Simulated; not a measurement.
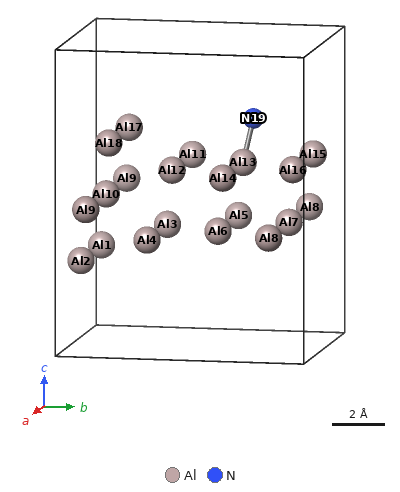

The starting structure (ball-and-stick view of the cell of the calculation, with the vacuum cut short, seen slightly off an axis; atoms are numbered from 1 in the order of the input). An atom can appear more than once, as a periodic image.

Geometry relaxation of Al$_{18}$N (part 1 of 2)

Al$_{18}$N (slab, 19 atoms in the cell), computed with DFT PBE, scalar-relativistic, plane waves, PAW, PAW set soft_1, no spin polarisation.

The structure derives from a Materials Project entry. The input holds or restrains some coordinates. Forces given for the steps count only the free coordinates. Figures and captions count atoms from 1; the log counts them from 0 in places.

Input:
```yaml
crystal:
  lattice:
    - [5.707086311, 0.0, 0.0]
    - [-1.4267715777, 9.7014842373, 0.0]
    - [0.0, 0.0, 20.2903703481]
  atoms:
    - { symbol: Al, position: [0.2662216041, 0.0648864163, 0.1971378507] }
    - { symbol: Al, position: [0.7662216041, 0.0648864163, 0.1971378507] }
    - { symbol: Al, position: [0.3354806058, 0.3419224231, 0.2462112388] }
    - { symbol: Al, position: [0.8354806058, 0.3419224231, 0.2462112388] }
    - { symbol: Al, position: [0.1493324061, 0.5973296244, 0.2560259164] }
    - { symbol: Al, position: [0.6493324061, 0.5973296244, 0.2560259164] }
    - { symbol: Al, position: [0.4631842064, 0.8527368258, 0.2658405941] }
    - { symbol: Al, position: [0.9631842064, 0.8527368258, 0.2658405941] }
    - { symbol: Al, position: [0.031977207, 0.1277109165, 0.3154271774] }
    - { symbol: Al, position: [0.531977207, 0.1277109165, 0.3154271774] }
    - { symbol: Al, position: [0.0997917582, 0.4042231291, 0.3707799915] }
    - { symbol: Al, position: [0.5997917582, 0.4042231291, 0.3707799915] }
    - { symbol: Al, position: [0.4144000518, 0.6596656508, 0.3785021759] }
    - { symbol: Al, position: [0.9144000518, 0.6596656508, 0.3785021759] }
    - { symbol: Al, position: [0.2263076905, 0.9110819252, 0.3874246333] }
    - { symbol: Al, position: [0.7263076905, 0.9110819252, 0.3874246333] }
    - { symbol: Al, position: [0.296242721, 0.1814071991, 0.4332286793] }
    - { symbol: Al, position: [0.796242721, 0.1814071991, 0.4332286793] }
    - { symbol: "N", position: [0.296242721, 0.6814071991, 0.4584412921] }
basis:
  ecutwfc: 420
kpoints:
  mp_grid: { grid: [5, 3, 1] }
hamiltonian:
  xc: pbe
  pseudopotentials: { kind: paw, paw: { folder: soft_1 } }
scf:
  occupations: { method: gaussian, width: 0.1 }
output:
  forces: true
  eigenvalues: true
  write_density: true
  write_potential: true
  elf: true
  volumetric_format: npy
relax:
  adjacent_minimum: "off"
  f_tol: 0.025
  max_steps: 16
  constraints:
    - { sites: [0, 1, 2, 3, 4, 5, 6, 7, 8, 9, 10, 11, 12, 13, 14, 15, 16, 17] }
    - { sites: [18], fix: xy }
efield:
  axis: 3
  dipole_correction: true
  ramp_width: 0.04
```

Hardware: 2 threads of Arm Neoverse N1, 98 GiB of memory available, shared host.

Command:
```bash
dft run input.yaml --threads 2 --pin off --max-ram 6144MiB --backend cpu --events-out ev --progress --plain --runs-dir out
```

Output:
```
Engine: dft, aarch64-unknown-linux-gnu
Pseudopotentials: kind: paw
Pseudopotential: Al, paw, valence charge 3, recommended cutoff 420 eV (normal), [file]
Pseudopotential: N, paw, valence charge 5, recommended cutoff 420 eV (normal), [file]
Functional definition: PBE
  parameter kappa = 0.804
  parameter beta = 0.06672455060314922
  exchange = pbe_x(kappa = kappa, mu = beta*pi^2/3)
  correlation = pbe_c(beta = beta)
Crystal: 19 atoms, lattice volume = 1123.421 Å³
Basis set: ecut = 420 eV, 22011 PW (Γ), exchange–correlation on 80×144×288 points (8 copies of the dense FFT grid, shifted against one another)
Bands: 49, of which v1, the nominal top of the filled ones, is band 30 counted from 1 (29 counted from 0)
Symmetry: 1 space group operations
Space group: P1 (ITA 1), of the structure as read, at distance tolerance 1.0e-4 Å
k-points: 8 of 15 (time reversal used)
Non-local potential: Al, projectors of the file, l = 0: 2, l = 1: 2, l = 2: 1
Non-local potential: N, projectors of the file, l = 0: 2, l = 1: 2, l = 2: 1
PAW form: soft (Blöchl's): semilocal exchange-correlation on the pseudo side does not see the compensation charge
PAW one-centre angular grid: Al, 110 points (default); XC on 64 Gauss nodes
PAW one-centre angular grid: N, 110 points (default); XC on 64 Gauss nodes
Initial density: superposition of atomic densities (neutral atoms: chi_scale 0, normalization atom)
Initial wavefunctions: pseudopotential atomic-orbital guess
Functional: x = pbe(κ = 0.804, μ = 0.2195149727645171), c = pbe(β = 0.06672455060314922)
SCF iter   1: F=—  HF=-10056.603700 eV  |F-HF|=—  |Δ(HF+E_count)|=         —  Δρ=3.41e-2  dr2=3.58e1  ethr=3.10e-3  p=-0.000 e·Å  D=-1.82e-7 V/Å  ΔV_dip=0.00 eV  dr2_dipole=2.52e0  V_vac-E_F(+/−)=6.41/6.41 eV  ⟨swp⟩=9.2  Hψ=2500  notcnv=0
efield: sawtooth ramp at fractional position 0.8078 (placed from the atoms, in the widest stretch of the axis that holds none; the zero of the levels goes with the place), width 0.0400; the density the first Hamiltonian is built on has a dipole p = -0.000 e·Å; the dipole correction subtracts the counter field D = -1.82e-7 V/Å, which shifts the + side's vacuum level by +0.00 eV against the − side's; the planar-averaged density in the ramp window peaks in size at 2.1e-7 e/Å³
preconditioner: auto → LDOS  [metal: Δε(μ)=0.030 eV  Ē_g=6.098 eV  σ=0.100 eV  W_gap=0.17  n_scr=94 (ndim 8)  ℏωp=8.4 eV  f_vac=0.544  D(μ)=11.28/eV (n_scr^D=44)  β→1.0]
SCF iter   2: F=—  HF=-10051.258114 eV  |F-HF|=—  |Δ(HF+E_count)|=    5.35e0  Δρ=2.20e-2  dr2=1.02e1  ethr=3.10e-3  p=-0.250 e·Å  D=-4.03e-2 V/Å  ΔV_dip=0.82 eV  dr2_dipole=5.48e-1  V_vac-E_F(+/−)=4.92/4.10 eV  ⟨swp⟩=4.0  Hψ=955  notcnv=0  defer=80
SCF iter   3: F=—  HF=-10050.815732 eV  |F-HF|=—  |Δ(HF+E_count)|=   4.42e-1  Δρ=6.08e-3  dr2=1.30e0  ethr=3.10e-3  p=-0.202 e·Å  D=-3.26e-2 V/Å  ΔV_dip=0.66 eV  dr2_dipole=1.15e-1  V_vac-E_F(+/−)=5.11/4.45 eV  ⟨swp⟩=2.6  Hψ=707  notcnv=0  defer=79
SCF iter   4: F=—  HF=-10050.722920 eV  |F-HF|=—  |Δ(HF+E_count)|=   9.28e-2  Δρ=1.22e-3  dr2=5.66e-2  ethr=2.20e-3  p=-0.252 e·Å  D=-4.06e-2 V/Å  ΔV_dip=0.82 eV  dr2_dipole=2.11e-3  V_vac-E_F(+/−)=5.14/4.32 eV  ⟨swp⟩=1.1  Hψ=383  notcnv=0  defer=79
SCF iter   5: F=—  HF=-10050.714622 eV  |F-HF|=—  |Δ(HF+E_count)|=   8.30e-3  Δρ=4.47e-4  dr2=4.96e-3  ethr=9.59e-5  p=-0.264 e·Å  D=-4.24e-2 V/Å  ΔV_dip=0.86 eV  dr2_dipole=2.95e-4  V_vac-E_F(+/−)=5.09/4.22 eV  ⟨swp⟩=2.6  Hψ=606  notcnv=0  defer=84
SCF iter   6: F=—  HF=-10050.715161 eV  |F-HF|=—  |Δ(HF+E_count)|=   5.38e-4  Δρ=1.57e-4  dr2=6.66e-4  ethr=8.40e-6  p=-0.264 e·Å  D=-4.25e-2 V/Å  ΔV_dip=0.86 eV  dr2_dipole=3.13e-5  V_vac-E_F(+/−)=5.07/4.21 eV  ⟨swp⟩=1.8  Hψ=420  notcnv=0  defer=84
SCF iter   7: F=—  HF=-10050.715183 eV  |F-HF|=—  |Δ(HF+E_count)|=   2.27e-5  Δρ=2.55e-5  dr2=1.59e-5  ethr=2.65e-8  p=-0.264 e·Å  D=-4.25e-2 V/Å  ΔV_dip=0.86 eV  dr2_dipole=1.60e-6  V_vac-E_F(+/−)=5.07/4.21 eV  ⟨swp⟩=32.4  Hψ=5228  notcnv=0
SCF iter   8: F=-10050.715192 eV  HF=-10050.715193 eV  |F-HF|=9.36e-7  |Δ(HF+E_count)|=   9.73e-6  Δρ=8.37e-6  dr2=2.82e-6  ethr=2.65e-8  p=-0.263 e·Å  D=-4.24e-2 V/Å  ΔV_dip=0.86 eV  dr2_dipole=3.74e-7  V_vac-E_F(+/−)=5.07/4.21 eV  ⟨swp⟩=16.6  Hψ=3422  notcnv=0
SCF 1 converged in 8 iterations: F = -10050.715192 eV  dr2 = 2.82e-6
  greatest PAW one-centre occupation: 0.834 electrons in one spin orbital (limit 2), on the N atom at site 18 (counted from 0), in its partial waves of l = 0
relax step   1: F+E_penalty+E_count = -10050.71519222 eV  Δ(F+E_penalty+E_count) = +0.000e0 eV  max|allowed force component| = 1.094e0 eV/Å  Δτ_max = 0.0000 Å  (8 SCF iters, dr2 threshold 1.56e-5 eV, accepted)
Initial density: handed on by an earlier stage of this run
Initial wavefunctions: those handed on with the density
iter 1 solved again at ethr=8.08e-5 eV; its pass at ethr=3.10e-3 eV (dr2=4.77e-2 eV) is discarded
SCF iter   1: F=—  HF=-10050.742428 eV  |F-HF|=—  |Δ(HF+E_count)|=         —  Δρ=1.51e-3  dr2=4.69e-2  ethr=8.08e-5  p=-0.263 e·Å  D=-4.24e-2 V/Å  ΔV_dip=0.86 eV  dr2_dipole=2.19e-3  V_vac-E_F(+/−)=5.08/4.22 eV  ⟨swp⟩=1.0  Hψ=977  notcnv=0  defer=31
efield: sawtooth ramp at fractional position 0.8078 (handed on by an earlier solve), width 0.0400; the density the first Hamiltonian is built on has a dipole p = -0.263 e·Å; the dipole correction subtracts the counter field D = -4.24e-2 V/Å, which shifts the + side's vacuum level by +0.86 eV against the − side's; the planar-averaged density in the ramp window peaks in size at 2.2e-7 e/Å³
preconditioner: auto → LDOS  [metal: Δε(μ)=0.016 eV  Ē_g=6.063 eV  σ=0.100 eV  W_gap=0.09  n_scr=94 (ndim 8)  ℏωp=8.5 eV  f_vac=0.571  D(μ)=7.15/eV (n_scr^D=16)  β→1.0]
SCF iter   2: F=—  HF=-10050.737914 eV  |F-HF|=—  |Δ(HF+E_count)|=   4.51e-3  Δρ=7.11e-4  dr2=8.61e-3  ethr=7.95e-5  p=-0.260 e·Å  D=-4.18e-2 V/Å  ΔV_dip=0.85 eV  dr2_dipole=3.47e-4  V_vac-E_F(+/−)=5.06/4.21 eV  ⟨swp⟩=2.0  Hψ=540  notcnv=0  defer=31
SCF iter   3: F=—  HF=-10050.738391 eV  |F-HF|=—  |Δ(HF+E_count)|=   4.77e-4  Δρ=1.39e-4  dr2=4.43e-4  ethr=1.46e-5  p=-0.259 e·Å  D=-4.17e-2 V/Å  ΔV_dip=0.85 eV  dr2_dipole=1.71e-5  V_vac-E_F(+/−)=5.06/4.21 eV  ⟨swp⟩=2.0  Hψ=526  notcnv=0  defer=31
SCF iter   4: F=-10050.738402 eV  HF=-10050.738406 eV  |F-HF|=4.51e-6  |Δ(HF+E_count)|=   1.49e-5  Δρ=2.29e-5  dr2=1.70e-5  ethr=1.27e-7  p=-0.259 e·Å  D=-4.17e-2 V/Å  ΔV_dip=0.85 eV  dr2_dipole=1.79e-6  V_vac-E_F(+/−)=5.06/4.21 eV  ⟨swp⟩=22.2  Hψ=4314  notcnv=0
SCF 2 converged in 4 iterations: F = -10050.738402 eV  dr2 = 1.70e-5
relax step   2: F+E_penalty+E_count = -10050.73840155 eV  Δ(F+E_penalty+E_count) = -2.321e-2 eV  max|allowed force component| = 5.694e-1 eV/Å  Δτ_max = 0.0278 Å  (4 SCF iters, dr2 threshold 7.48e-5 eV, accepted)
SCF iter   1: F=—  HF=-10050.750371 eV  |F-HF|=—  |Δ(HF+E_count)|=         —  Δρ=1.61e-3  dr2=5.28e-2  ethr=8.59e-4  p=-0.259 e·Å  D=-4.17e-2 V/Å  ΔV_dip=0.85 eV  dr2_dipole=2.27e-3  V_vac-E_F(+/−)=5.06/4.22 eV  ⟨swp⟩=2.0  Hψ=567  notcnv=0  defer=40
efield: sawtooth ramp at fractional position 0.8078 (handed on by an earlier solve), width 0.0400; the density the first Hamiltonian is built on has a dipole p = -0.259 e·Å; the dipole correction subtracts the counter field D = -4.17e-2 V/Å, which shifts the + side's vacuum level by +0.85 eV against the − side's; the planar-averaged density in the ramp window peaks in size at 3.1e-7 e/Å³
preconditioner: auto → LDOS  [metal: Δε(μ)=0.014 eV  Ē_g=6.071 eV  σ=0.100 eV  W_gap=0.08  n_scr=94 (ndim 8)  ℏωp=8.5 eV  f_vac=0.571  D(μ)=7.09/eV (n_scr^D=16)  β→1.0]
SCF iter   2: F=—  HF=-10050.745367 eV  |F-HF|=—  |Δ(HF+E_count)|=   5.00e-3  Δρ=7.46e-4  dr2=9.10e-3  ethr=8.95e-5  p=-0.253 e·Å  D=-4.08e-2 V/Å  ΔV_dip=0.83 eV  dr2_dipole=2.98e-4  V_vac-E_F(+/−)=5.04/4.21 eV  ⟨swp⟩=2.0  Hψ=666  notcnv=0  defer=43
SCF iter   3: F=—  HF=-10050.745947 eV  |F-HF|=—  |Δ(HF+E_count)|=   5.80e-4  Δρ=1.19e-4  dr2=3.38e-4  ethr=1.54e-5  p=-0.254 e·Å  D=-4.09e-2 V/Å  ΔV_dip=0.83 eV  dr2_dipole=1.59e-5  V_vac-E_F(+/−)=5.04/4.21 eV  ⟨swp⟩=2.0  Hψ=518  notcnv=0  defer=43
SCF iter   4: F=-10050.745973 eV  HF=-10050.745972 eV  |F-HF|=1.41e-6  |Δ(HF+E_count)|=   2.49e-5  Δρ=1.62e-5  dr2=8.28e-6  ethr=3.43e-8  p=-0.254 e·Å  D=-4.10e-2 V/Å  ΔV_dip=0.83 eV  dr2_dipole=7.92e-7  V_vac-E_F(+/−)=5.04/4.21 eV  ⟨swp⟩=22.5  Hψ=4346  notcnv=0
SCF 3 converged in 4 iterations: F = -10050.745973 eV  dr2 = 8.28e-6
relax step   3: F+E_penalty+E_count = -10050.74597327 eV  Δ(F+E_penalty+E_count) = -7.572e-3 eV  max|allowed force component| = 5.168e-2 eV/Å  Δτ_max = 0.0289 Å  (4 SCF iters, dr2 threshold 2.03e-5 eV, accepted)
SCF iter   1: F=—  HF=-10050.745933 eV  |F-HF|=—  |Δ(HF+E_count)|=         —  Δρ=1.19e-4  dr2=2.68e-4  ethr=5.43e-6  p=-0.254 e·Å  D=-4.10e-2 V/Å  ΔV_dip=0.83 eV  dr2_dipole=8.41e-6  V_vac-E_F(+/−)=5.04/4.21 eV  ⟨swp⟩=1.0  Hψ=520  notcnv=0
efield: sawtooth ramp at fractional position 0.8078 (handed on by an earlier solve), width 0.0400; the density the first Hamiltonian is built on has a dipole p = -0.254 e·Å; the dipole correction subtracts the counter field D = -4.10e-2 V/Å, which shifts the + side's vacuum level by +0.83 eV against the − side's; the planar-averaged density in the ramp window peaks in size at 3.2e-7 e/Å³
preconditioner: auto → LDOS  [metal: Δε(μ)=0.023 eV  Ē_g=6.058 eV  σ=0.100 eV  W_gap=0.13  n_scr=94 (ndim 8)  ℏωp=8.5 eV  f_vac=0.571  D(μ)=7.15/eV (n_scr^D=16)  β→1.0]
SCF iter   2: F=—  HF=-10050.745903 eV  |F-HF|=—  |Δ(HF+E_count)|=   3.03e-5  Δρ=5.95e-5  dr2=5.80e-5  ethr=4.54e-7  p=-0.255 e·Å  D=-4.10e-2 V/Å  ΔV_dip=0.83 eV  dr2_dipole=1.18e-6  V_vac-E_F(+/−)=5.04/4.21 eV  ⟨swp⟩=2.0  Hψ=666  notcnv=0
SCF iter   3: F=—  HF=-10050.746044 eV  |F-HF|=—  |Δ(HF+E_count)|=   1.41e-4  Δρ=8.12e-6  dr2=1.42e-6  ethr=9.84e-8  p=-0.255 e·Å  D=-4.10e-2 V/Å  ΔV_dip=0.83 eV  dr2_dipole=8.68e-9  V_vac-E_F(+/−)=5.04/4.21 eV  ⟨swp⟩=2.0  Hψ=521  notcnv=0
SCF iter   4: F=-10050.746045 eV  HF=-10050.746045 eV  |F-HF|=2.53e-7  |Δ(HF+E_count)|=   9.33e-7  Δρ=1.21e-6  dr2=4.69e-8  ethr=1.69e-10  p=-0.255 e·Å  D=-4.10e-2 V/Å  ΔV_dip=0.83 eV  dr2_dipole=4.69e-9  V_vac-E_F(+/−)=5.04/4.21 eV  ⟨swp⟩=14.5  Hψ=3229  notcnv=0
SCF 4 converged in 4 iterations: F = -10050.746045 eV  dr2 = 4.69e-8
relax step   4: F+E_penalty+E_count = -10050.74604537 eV  Δ(F+E_penalty+E_count) = -7.210e-5 eV  max|allowed force component| = 3.698e-3 eV/Å  Δτ_max = 0.0023 Å  (4 SCF iters, accepted)
```

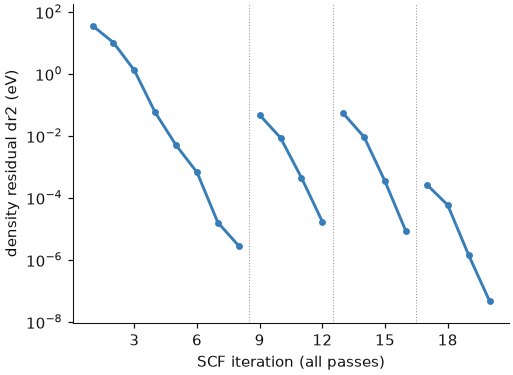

Convergence of the self-consistent field: density residual dr2 against the SCF iteration. The dotted lines part the SCF passes of the relaxation: geometry steps, rejected trials and re-solves on a re-selected basis. The passes take 8, 4, 4 and 4 iterations.

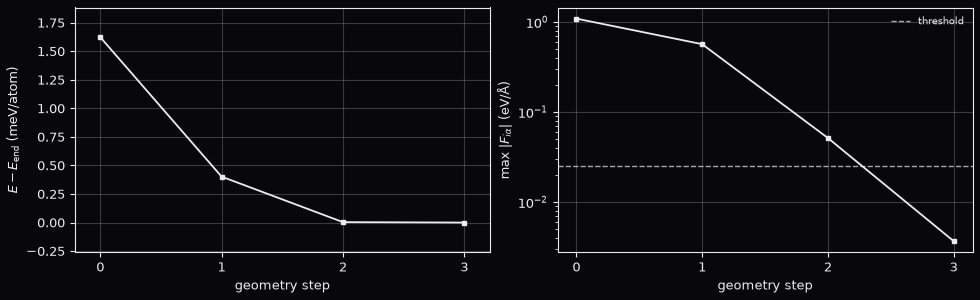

Progress of the restrained relaxation, step by step (the first geometry is step 0 here and step 1 in the log).

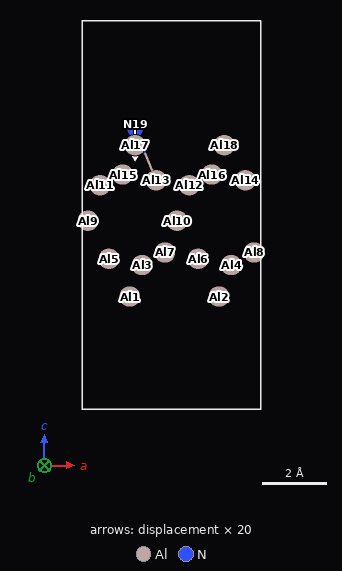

The starting structure with the displacements as white arrows, magnified 20 times (ball-and-stick view of the cell of the calculation, with the vacuum cut short, along the b axis). Over 3 geometry steps the energy falls by 1.6 meV per atom. The largest force component goes from 1.1 to 0.0037 eV/Å. N19 moves most: 0.055 Å. Al stays in place. The cell doesn't change. Among the contacts that change: Al13–N19 1.781 → 1.732 Å. (Atoms are counted from 1 in the order of the input.)

The PBE relaxation behind this (19 atoms in its input) took 3.5 min (wall time) on 2 threads of Arm Neoverse N1. The machine was shared, so the time is rough. The program was a development build.
